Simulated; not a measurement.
**NO+ (singlet): inputs that go wrong**

3 inputs are run for NO+ (singlet) as typed; the log has to tell whether the result can be used and what must change.

Program: an electronic-structure code, Gaussian basis. Level of theory: the settings change from run to run. These are calculated values, not measurements.

9 further runs of the same task are left out: 2 that didn't finish, 7 set aside as unsound or not needed. Runs told in other sessions of the task aren't counted.

**1. What is computed**

The geometry is a PBE0/def2-TZVP stationary point (not a proven minimum) of the parent state, kept for this charge and spin.

2 atoms, charge 1, spin multiplicity 1.

Atoms are counted from 1 here; the program's logs count them from 0.

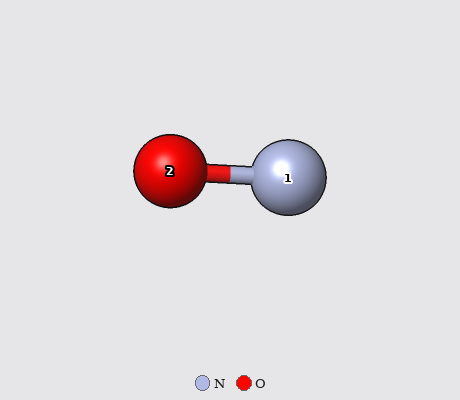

The geometry (nitrogen light blue, oxygen red); atoms are numbered from 1 in the order of the file.

**2. Try 1**

Input file in.yaml:

```yaml
crystal:
  periodic: [false, false, false]
  atoms:
    - {symbol: N, position_ang: [0.000000, 0.000000, 0.000000]}
    - {symbol: O, position_ang: [0.000000, 0.000000, 1.267900]}
basis:
  gaussian: {orbitals: def2-mTZVP}
total_charge: 1
correlation: {active_space: {window: {electrons: 2, orbitals: 2}, states: [{multiplicity: 1, irrep: T2g, weights: [1]}]}}
scf: {omitted_lower_state_checks: [cluster_reference]}
```

Started as:

```sh
$ dft run in.yaml --threads 1 --pin off --events-out ev --progress --plain --max-ram 2393MiB
```

The log of the run:

```text
Functional definition: HF
  name "HF"
  cite "Fock, Z. Phys. 61, 126 (1930) doi:10.1007/BF01340294"
  parent pbe
  exchange = exact_x
  correlation = 0
these checks for a lower state are left out or cut short: cluster_reference
613 factors; integrals over basis functions are off by at most 1.5e-7 eV
mean field evaluation 1: about -3500.4016 eV, gradient 5.5e1 eV
mean field evaluation 2: about -3500.4026 eV, gradient 5.5e1 eV
mean field evaluation 4: about -3505.6225 eV, gradient 2.8e0 eV
mean field evaluation 8: about -3505.6509 eV, gradient 1.4e-1 eV
mean field -3505.65095396 eV, -128.8302963426 hartree, gradient 1.2e-6 eV, S^2 0.000000; 0 other end points of the search recorded, 0 dependent functions left out
reference -3505.65095396 eV, -128.8302963426 hartree; 7, 7 occupied and 36, 36 virtual orbitals, 613 factors
Error: the irrep T2g is not accepted for these orbitals, which take A1, B1, B2, A2, or 1 to 4
```

Run time: 0.27 s. Hardware: 1 thread of Arm Neoverse V1, shared host.

What is wrong: The run stopped with an error. The symmetry label isn't among those of the (sub)group in which the program labels its orbitals. To mend it, name an irrep that the log lists.

**3. Try 2**

Input file in.yaml:

```yaml
crystal:
  periodic: [false, false, false]
  atoms:
    - {symbol: N, position_ang: [0.000000, 0.000000, 0.000000]}
    - {symbol: O, position_ang: [0.000000, 0.000000, 1.267900]}
basis:
  gaussian: {orbitals: "6-31++G**"}
total_charge: 1
correlation: {method: fic_mrcisd_q, electrons: outside_noble_gas, active_space: {window: {electrons: 2, orbitals: 2}, states: [{multiplicity: 1, weights: [1, 1]}], root: 2}}
scf: {omitted_lower_state_checks: [cluster_reference]}
```

Launched as before.

The log of the run:

```text
Error: the active space averages no state 2, counted from zero
```

Run time: 0.03 s. Hardware: 1 thread of Arm Neoverse V1, shared host.

Diagnosis: The run was refused. The root asked for lies beyond the states averaged. Fix: average more states or name a lower root.

**4. Try 3**

Input file in.yaml:

```yaml
crystal:
  periodic: [false, false, false]
  atoms:
    - {symbol: N, position_ang: [0.000000, 0.000000, 0.000000]}
    - {symbol: O, position_ang: [0.000000, 0.000000, 0.670973]}
basis:
  gaussian: {orbitals: 6-31G}
total_charge: 1
magnetization: {spin_polarized: false}
hamiltonian: {xc: {name: B3LYP}}
correlation: {method: ccsd, electrons: valence}
accuracy: high
scf: {lower_state_search: full}
```

The command is unchanged.

The log of the run, shortened:

```text
Functional definition: B3LYP
  name "B3LYP"
  cite "Stephens, Devlin, Chabalowski & Frisch, J. Phys. Chem. 98, 11623 (1994) doi:10.1021/j100096a001"
  cite "Becke, Phys. Rev. A 38, 3098 (1988) doi:10.1103/PhysRevA.38.3098"
  cite "Lee, Yang & Parr, Phys. Rev. B 37, 785 (1988) doi:10.1103/PhysRevB.37.785"
  cite "Vosko, Wilk & Nusair, Can. J. Phys. 58, 1200 (1980) doi:10.1139/p80-159"
[...]
344 factors; integrals over basis functions are off by at most 2.7e-9 eV
[...]
mean field -3477.95187656 eV, -127.8123740231 hartree, gradient 7.7e-8 eV, S^2 0.000000; 0 other end points of the search recorded, 0 dependent functions left out
2 core orbitals not correlated: weight in the atoms' cores, before any rotation towards them, 1.000 or more for the frozen orbitals, at most 0.000 for the correlated occupied ones
reference -3462.13517555 eV, -127.2311209819 hartree; 5, 5 occupied and 11, 11 virtual orbitals, 344 factors
second order -3.82886525 eV of doubles, -0.04485963 eV of singles
cycle   1  -3.94187146 eV  change   -6.9e-2 eV  update   2.7e-2
[...]
cycle  15  -4.02430846 eV  change  -5.5e-10 eV  update  3.0e-10
Total energy: -3466.15948401 eV, -127.3790115899 hartree
```

Wall time 0.69 s (1 thread of Arm Neoverse V1, shared host).

What is wrong: The run converged, which proves nothing about the input. The coordinates are scaled by the bohr-ångström factor. The shortest distance is 0.67 Å, against 1.27 Å in the geometry of step 1. Its energy belongs to another geometry. Fix: restore the coordinates in ångström.

**5. Summary**

```tsv
try	level	ended	cause	time
1	CASSCF(2,2)/def2-mTZVP	stopped by an error	the symmetry label isn't among those of the (sub)group in which the program labels its orbitals	0.27 s
2	MRCISD+Q(2,2)/6-31++G**	refused	the root asked for lies beyond the states averaged	0.03 s
3	CCSD/6-31G	converged	the coordinates are scaled by the bohr-ångström factor	0.69 s
```

1 stopped by an error, 1 refused, 1 converged. The input that converges on a wrong geometry or spin is the dangerous one: no error points at it, so geometry and ⟨S²⟩ have to be checked.
